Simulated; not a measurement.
# Preparing NbPO5 (P4/nmm) as a host crystal, part 2 of 3

Before any defect goes in: NbPO5 (P4/nmm) at rest, and how it screens a charge.

Plane-wave PAW DFT, PBEsol; relaxation of the host's cell and atoms (the session's first sound run).

So far: Set-up; Host cell relaxation. The relaxed cell has a = 6.448, c = 4.073 Å (conventional setting).

**3. Dielectric tensors of the host**

The response to a uniform electric field gives the electronic dielectric tensor.

This step: plane-wave PAW DFPT, PBEsol; dielectric tensors, Born charges and zone-centre modes of the host.

Contents of eps/input.yaml:

```yaml
crystal:
  lattice:
    - [6.448344443, 0.0, 0.0]
    - [0.0, 6.448344443, 0.0]
    - [0.0, 0.0, 4.0730391254]
  atoms:
    - { symbol: Nb, position: [0.5, 0.0, 0.2214138807] }
    - { symbol: Nb, position: [0.0, 0.5, 0.7785861193] }
    - { symbol: P, position: [0.0, 0.0, 0.5] }
    - { symbol: P, position: [0.5, 0.5, 0.5] }
    - { symbol: O, position: [0.0, 0.8049163147, 0.7163046423] }
    - { symbol: O, position: [0.0, 0.1950836853, 0.7163046423] }
    - { symbol: O, position: [0.0, 0.5, 0.2128988282] }
    - { symbol: O, position: [0.5, 0.0, 0.7871011718] }
    - { symbol: O, position: [0.6950836853, 0.5, 0.7163046423] }
    - { symbol: O, position: [0.3049163147, 0.5, 0.7163046423] }
    - { symbol: O, position: [0.1950836853, 0.0, 0.2836953577] }
    - { symbol: O, position: [0.5, 0.3049163147, 0.2836953577] }
    - { symbol: O, position: [0.5, 0.6950836853, 0.2836953577] }
    - { symbol: O, position: [0.8049163147, 0.0, 0.2836953577] }
basis:
  ecutwfc: 420
hamiltonian:
  xc: pbesol
kpoints:
  mp_grid: { grid: [4, 4, 6] }
scf:
  occupations: { method: fixed }
  max_iter: 100
phonons:
  method: dfpt
  dielectric: true
  rigid_motions: translations
```

Run with:

```
$ dft run input.yaml --threads 8 --pin off --max-ram 14131MiB --backend cpu --events-out ev --progress --plain --runs-dir out
```

Numbers of over 12 decimals in the logs are rounded to 6 here.

Log:

```text
[...]
Crystal: 14 atoms, lattice volume = 169.362 Å³
Basis set: ecut = 420 eV, 3345 PW (Γ), exchange–correlation on 96×96×60 points (8 copies of the dense FFT grid, shifted against one another)
Bands: 62, of which v1, the nominal top of the filled ones, is band 48 counted from 1 (47 counted from 0)
Symmetry: 16 space group operations
k-points: 52 of 96 (irreducible under 1 space group operation, time reversal used)
[...]
SCF iter   1: F=—  HF=-16089.424249 eV  |F-HF|=—  |Δ(HF+E_count)|=         —  Δρ=1.54e-2  dr2=3.33e-1  ethr=1.77e-3  ⟨swp⟩=5.0  Hψ=12794  notcnv=0  defer=573
[...]
SCF iter  10: F=-16089.348936 eV  HF=-16089.348936 eV  |F-HF|=2.91e-11  |Δ(HF+E_count)|=   1.10e-9  Δρ=1.21e-7  dr2=3.17e-11  ethr=1.00e-12  ⟨swp⟩=20.2  Hψ=24612  notcnv=0
SCF 1 converged in 10 iterations: F = -16089.348936 eV  dr2 = 3.17e-11
[...]
DFPT response loops at Γ: preconditioner auto → Resta (q_TF=auto, 2.482 Å⁻¹)  ε∞=4.3 (no band partly filled); β = 1.00, the filter's whole step (`scf.mixing.beta` (0.50) is not read by the response loops at its default; [...]
── the response to a field inside a basis, on 4×4×6 k-points: an SCF that follows is theirs, and a resumed run solves both again ──
Bands: 49, of which v1, the nominal top of the filled ones, is band 48 counted from 1 (47 counted from 0)
k-points: 9 of 96
[...]
Eigensolver: Dense (9 Hₖ)
SCF iter   1: F=—  HF=-16088.950050 eV  |F-HF|=—  |Δ(HF+E_count)|=         —  Δρ=6.22e-4  dr2=1.75e-4  ethr=1.00e-1
[...]
SCF iter   6: F=-16088.950162 eV  HF=-16088.950162 eV  |F-HF|=6.89e-8  |Δ(HF+E_count)|=   3.11e-7  Δρ=4.53e-6  dr2=5.59e-8  ethr=5.19e-10
SCF 1 converged in 6 iterations: F = -16088.950162 eV  dr2 = 5.59e-8
[...]
SCF converged after 10 iterations
Free energy (F): -16089.348936 eV
[...]
Internal energy: -16089.348936 eV  (E = F + TS)
E sigma→0 (E₀):  -16089.348936 eV
Fermi energy:    5.596607 eV
[...]
--- Band table (eV; the first three rows and the last of 52) ---
[...]
[... further k-points left out ...]
--- Phonons (Γ-DFPT): 9 representative perturbations + reference, on 52 of 96 k-points (Σ response iterations 35) ---
  k mesh reduced under 1 symmetry operation, with k and −k counted as one. Each operation leaves every solved perturbation unchanged. A smaller set is not considered because the run solves the response to a homogeneous field
  ASR residual: 5.133e-5 → 0.000e0 eV/Å²; symmetrization residual: 5.995e-6 eV/Å²
  ASR residual per site (eV/Å²): 5.13e-5 5.13e-5 9.39e-6 9.39e-6 3.90e-5 3.90e-5 4.57e-5 4.57e-5 3.90e-5 3.90e-5 3.90e-5 3.90e-5 3.90e-5 3.90e-5
  Γ frequencies (cm⁻¹): 0.00 0.00 0.00 29.84 104.59 104.59 152.73 166.53 194.44 194.44 220.04 220.04 245.39 270.90 275.10 275.10 278.10 278.10 331.75 331.75 350.64 363.87 363.87 426.94 436.30 443.81 561.49 561.49 579.36 579.36 581.29 593.89 732.01 732.19 [...]
  ε∞ (high-frequency dielectric tensor):
        4.215562     0.000000     0.000000
        0.000000     4.215562     0.000000
        0.000000     0.000000     4.064490
  ε⁰ (static dielectric tensor: ions relaxed, cell fixed):
       14.191894    -0.000000    -0.000000
       -0.000000    14.191894    -0.000000
       -0.000000    -0.000000     7.805154
  ε⁰ − ε∞ (ionic part):
        9.976331    -0.000000    -0.000000
       -0.000000     9.976331    -0.000000
       -0.000000    -0.000000     3.740663
  softest optical mode at Γ: 29.84 cm⁻¹; the repairs (sum rule, projections) moved no ω² at Γ by more than (2.29 cm⁻¹)²
  Born effective charges Z* (e; rows j = field, columns β = displacement):
    site 0:
         6.40360    0.00000   -0.00000
         0.00000    6.40360    0.00000
        -0.00000    0.00000    6.34349
    site 1:
         6.40360    0.00000   -0.00000
         0.00000    6.40360    0.00000
        -0.00000    0.00000    6.34349
    site 2:
         5.75165    0.00000   -0.00000
         0.00000    5.75165    0.00000
        -0.00000   -0.00000    3.50246
    site 3:
         5.75165    0.00000   -0.00000
         0.00000    5.75165    0.00000
        -0.00000    0.00000    3.50246
    site 4:
        -1.28652    0.00000   -0.00000
        -0.00000   -4.35646    1.15422
        -0.00000    0.69623   -1.28200
    site 5:
        -1.28652   -0.00000   -0.00000
        -0.00000   -4.35646   -1.15422
        -0.00000   -0.69623   -1.28200
    site 6:
        -0.86930    0.00000   -0.00000
         0.00000   -0.86930    0.00000
        -0.00000    0.00000   -4.71794
    site 7:
        -0.86930    0.00000   -0.00000
         0.00000   -0.86930    0.00000
        -0.00000    0.00000   -4.71794
    site 8:
        -4.35646    0.00000   -1.15422
         0.00000   -1.28652    0.00000
        -0.69623    0.00000   -1.28200
    site 9:
        -4.35646    0.00000    1.15422
         0.00000   -1.28652    0.00000
         0.69623    0.00000   -1.28200
    site 10:
        -4.35646    0.00000    1.15422
[...]
site 11:
[...]
site 12:
[...]
site 13:
[...]
Z* charge neutrality: 4.728e-2 e pre-enforcement
  solved inside a basis spanned on kpoints, on 4×4×6 k-points, its susceptibility summed on 6×6×8: ε∞ is read to err by 2.1e-2, Z* by 4.9e-2 e (field_mesh: kpoints solves on kpoints); Z* is corrected for what the basis lacks
  optical modes at Γ without the LO–TO term, one row a degenerate level:
      ω (cm⁻¹)  modes    IR ((D/Å)²/amu)
[...]
optical modes at Γ + LO–TO along q̂ = [1.0000, 0.0000, 0.0000]:
      ω (cm⁻¹)  modes    IR ((D/Å)²/amu)
[...]
optical modes at Γ + LO–TO along q̂ = [0.0000, 1.0000, 0.0000]:
      ω (cm⁻¹)  modes    IR ((D/Å)²/amu)
[...]
optical modes at Γ + LO–TO along q̂ = [0.0000, 0.0000, 1.0000]:
      ω (cm⁻¹)  modes    IR ((D/Å)²/amu)
[...]
561.49      2             1.5397
        579.36      2             0.0000
        581.29      1             0.0000
        609.37      1             2.1854
        732.19      1             0.0000
        886.95      1            70.5295
        959.97      1             0.0000
        986.34      2           275.1856
        988.74      2             0.0000
       1055.91      1             0.0000
       1080.37      1             0.0000
       1200.97      1            52.7381
```

Elapsed: 2.3 min, on 8 threads of Arm Neoverse V2, shared host; peak memory 2.6 GiB.

Electronic dielectric tensor:

```
4.22 0.00 0.00
0.00 4.22 0.00
0.00 0.00 4.06
```

Static dielectric tensor:

```
14.19  0.00  0.00
 0.00 14.19  0.00
 0.00  0.00  7.81
```

The principal values of the electronic dielectric tensor are 4.06, 4.22 and 4.22. The principal values of the static dielectric tensor are 7.81, 14.19 and 14.19.

**4. Defect free supercell on its symmetric sites**

This step: plane-wave PAW DFT, PBEsol; single point of the defect-free supercell.

System of this step: NbPO5. The structure is tetragonal, space group P4/nmm (No. 129). The conventional cell has a = 6.448 Å, b = 6.448 Å, c = 4.073 Å, α = 90.00°, β = 90.00°, γ = 90.00°. Nb has 5 O at 1.77 to 1.98 Å nearest. Nearest to P lie 4 O at 1.54 Å. Nearest to O lie 1 P at 1.54 Å and 1 Nb at 1.98 Å. O has 1 Nb at 1.77 Å nearest. Farther neighbours and most contacts between anions are not listed.

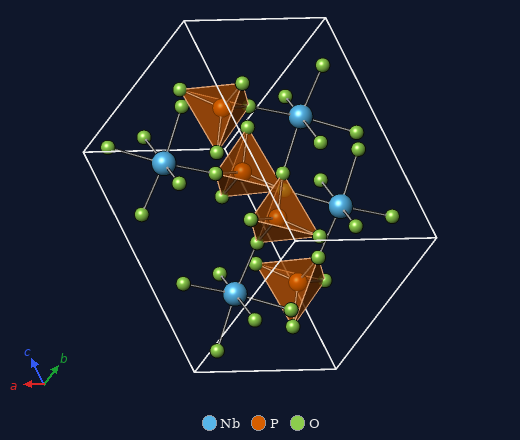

The cell of this step (niobium blue, phosphorus orange, oxygen green). Some periodic images of atoms are drawn too.

Contents of pristine.point/input.yaml:

```yaml
crystal:
  lattice:
    - [0.0, 6.448344443, 4.0730391254]
    - [6.448344443, 0.0, 4.0730391254]
    - [6.448344443, 6.448344443, 0.0]
  atoms:
    - { symbol: Nb, position: [0.3607069403, 0.8607069403, 0.6392930597] }
    - { symbol: Nb, position: [0.8607069403, 0.3607069403, 0.1392930597] }
    - { symbol: Nb, position: [0.1392930597, 0.6392930597, 0.3607069403] }
    - { symbol: Nb, position: [0.6392930597, 0.1392930597, 0.8607069403] }
    - { symbol: P, position: [0.25, 0.25, 0.75] }
    - { symbol: P, position: [0.75, 0.75, 0.25] }
    - { symbol: P, position: [0.25, 0.25, 0.25] }
    - { symbol: P, position: [0.75, 0.75, 0.75] }
    - { symbol: O, position: [0.2606104785, 0.4556941638, 0.5443058362] }
    - { symbol: O, position: [0.7606104785, 0.9556941638, 0.0443058362] }
    - { symbol: O, position: [0.4556941638, 0.2606104785, 0.7393895215] }
    - { symbol: O, position: [0.9556941638, 0.7606104785, 0.2393895215] }
    - { symbol: O, position: [0.3564494141, 0.8564494141, 0.1435505859] }
    - { symbol: O, position: [0.8564494141, 0.3564494141, 0.6435505859] }
    - { symbol: O, position: [0.1435505859, 0.6435505859, 0.8564494141] }
    - { symbol: O, position: [0.6435505859, 0.1435505859, 0.3564494141] }
    - { symbol: O, position: [0.2606104785, 0.4556941638, 0.2393895215] }
    - { symbol: O, position: [0.7606104785, 0.9556941638, 0.7393895215] }
    - { symbol: O, position: [0.4556941638, 0.2606104785, 0.0443058362] }
    - { symbol: O, position: [0.9556941638, 0.7606104785, 0.5443058362] }
    - { symbol: O, position: [0.0443058362, 0.2393895215, 0.9556941638] }
    - { symbol: O, position: [0.5443058362, 0.7393895215, 0.4556941638] }
    - { symbol: O, position: [0.0443058362, 0.2393895215, 0.2606104785] }
    - { symbol: O, position: [0.5443058362, 0.7393895215, 0.7606104785] }
    - { symbol: O, position: [0.2393895215, 0.0443058362, 0.4556941638] }
    - { symbol: O, position: [0.7393895215, 0.5443058362, 0.9556941638] }
    - { symbol: O, position: [0.2393895215, 0.0443058362, 0.7606104785] }
    - { symbol: O, position: [0.7393895215, 0.5443058362, 0.2606104785] }
basis:
  ecutwfc: 420
  xc_grid: 2
hamiltonian:
  xc: pbesol
kpoints:
  mp_grid: { grid: [1, 1, 1] }
scf:
  occupations: { method: fermi_dirac, width: 0.01 }
  max_iter: 80
output:
  forces: true
```

Log:

```text
[...]
Crystal: 28 atoms, lattice volume = 338.723 Å³
Basis set: ecut = 420 eV, 6633 PW (Γ), exchange–correlation on 108×108×128 points (8 copies of the dense FFT grid, shifted against one another)
Bands: 124, of which v1, the nominal top of the filled ones, is band 96 counted from 1 (95 counted from 0)
Symmetry: 32 space group operations
[...]
k-points: 1
[...]
SCF iter   1: F=—  HF=-32178.535213 eV  |F-HF|=—  |Δ(HF+E_count)|=         —  Δρ=1.69e-2  dr2=7.94e-1  ethr=1.77e-3  ⟨swp⟩=6.0  Hψ=569  notcnv=0  defer=12
[...]
SCF iter   8: F=-32178.347838 eV  HF=-32178.347838 eV  |F-HF|=4.24e-8  |Δ(HF+E_count)|=   5.77e-7  Δρ=3.45e-6  dr2=4.19e-8  ethr=1.76e-10  ⟨swp⟩=5.0  Hψ=421  notcnv=0
SCF 1 converged in 8 iterations: F = -32178.347838 eV  dr2 = 4.19e-8
[...]
SCF converged after 8 iterations
Free energy (F): -32178.347838 eV
[...]
Internal energy: -32178.347838 eV  (E = F + TS)
E sigma→0 (E₀):  -32178.347838 eV
Fermi energy:    7.331775 eV
[...]
--- Forces (eV/Å), atoms counted from 1 ---
  atom   1  Nb     0.00000000     0.00000000    -0.72843711
  atom   2  Nb     0.00000000     0.00000000    -0.72843711
  atom   3  Nb     0.00000000     0.00000000     0.72843711
  atom   4  Nb     0.00000000     0.00000000     0.72843711
  atom   5  P      0.00000000    -0.00000000     0.00000000
  atom   6  P      0.00000000    -0.00000000     0.00000000
  atom   7  P      0.00000000    -0.00000000     0.00000000
  atom   8  P      0.00000000    -0.00000000     0.00000000
  atom   9  O      0.00000000     0.04154339    -0.20676453
  atom  10  O      0.00000000     0.04154339    -0.20676453
  atom  11  O      0.00000000    -0.04154339    -0.20676453
  atom  12  O      0.00000000    -0.04154339    -0.20676453
  atom  13  O      0.00000000    -0.00000000    -0.17120138
  atom  14  O      0.00000000     0.00000000    -0.17120138
  atom  15  O      0.00000000     0.00000000     0.17120138
  atom  16  O      0.00000000    -0.00000000     0.17120138
  atom  17  O     -0.04154339    -0.00000000    -0.20676453
  atom  18  O     -0.04154339    -0.00000000    -0.20676453
  atom  19  O      0.04154339    -0.00000000    -0.20676453
  atom  20  O      0.04154339     0.00000000    -0.20676453
  atom  21  O     -0.04154339     0.00000000     0.20676453
  atom  22  O     -0.04154339    -0.00000000     0.20676453
  atom  23  O      0.00000000     0.04154339     0.20676453
  atom  24  O      0.00000000     0.04154339     0.20676453
  atom  25  O      0.00000000    -0.04154339     0.20676453
  atom  26  O      0.00000000    -0.04154339     0.20676453
  atom  27  O      0.04154339     0.00000000     0.20676453
  atom  28  O      0.04154339     0.00000000     0.20676453
  max |Σ_I F_I| component: 1.67e-16 eV/Å
```

The job ended after 1.2 s (8 threads; peak memory 0.5 GiB).

Force (size) by element, in eV/Å:

| element | atoms | mean | spread (r.m.s.) | least | largest |
| --- | --- | --- | --- | --- | --- |
| Nb | 4 | 0.728 | 0.000 | 0.728 | 0.728 |
| P | 4 | 0.000 | 0.000 | 0.000 | 0.000 |
| O | 20 | 0.203 | 0.016 | 0.171 | 0.211 |

The atoms with the largest values:

| atom | x, y, z (Å) | force (eV/Å) |
| --- | --- | --- |
| Nb1 | 9.67, 6.45, 4.97 | 0.000, 0.000, -0.728 |
| Nb2 | 3.22, 6.45, 4.97 | 0.000, 0.000, -0.728 |
| Nb3 | 6.45, 3.22, 3.17 | 0.000, 0.000, 0.728 |
| Nb4 | 6.45, 9.67, 3.17 | 0.000, 0.000, 0.728 |
| O28 | 5.19, 6.45, 5.23 | 0.042, 0.000, 0.207 |
| O27 | 5.19, 6.45, 1.16 | 0.042, 0.000, 0.207 |
| O10 | 6.45, 5.19, 6.99 | 0.000, 0.042, -0.207 |
| O11 | 6.45, 7.71, 2.92 | 0.000, -0.042, -0.207 |

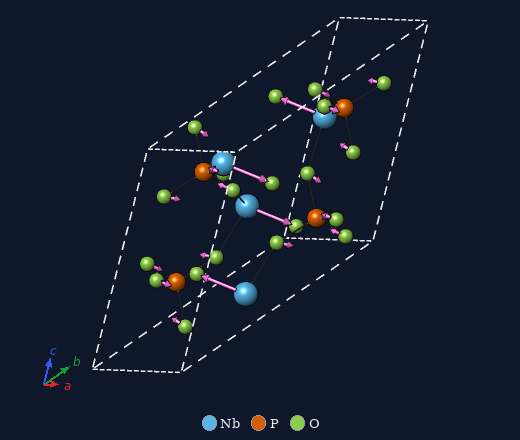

Force as arrows, the longest 0.728 eV/Å.

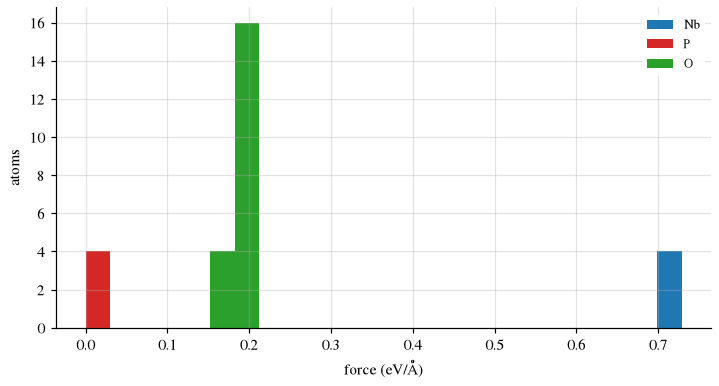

Force as a stacked histogram.

The largest force, 0.73 eV/Å, shows that the atoms would still move at this level, mesh and basis.

(Part 2 of 3 ends here.)

[Logs are printed without paths, hosts, clocks, repeated set-up lines and the standing remarks that a program may print on its own settings, such as how far it seeks lower states.]

[Hosts, paths, dates, database ids (printed as entryN), source tags and the programs' standing remarks are cut or masked in the printed files.]

[Runs of the host that timed out are not shown.]

[For some hosts the program warned that the k-mesh of the response run may be too coarse for force constants and the static dielectric constant; such warnings are not always shown.]
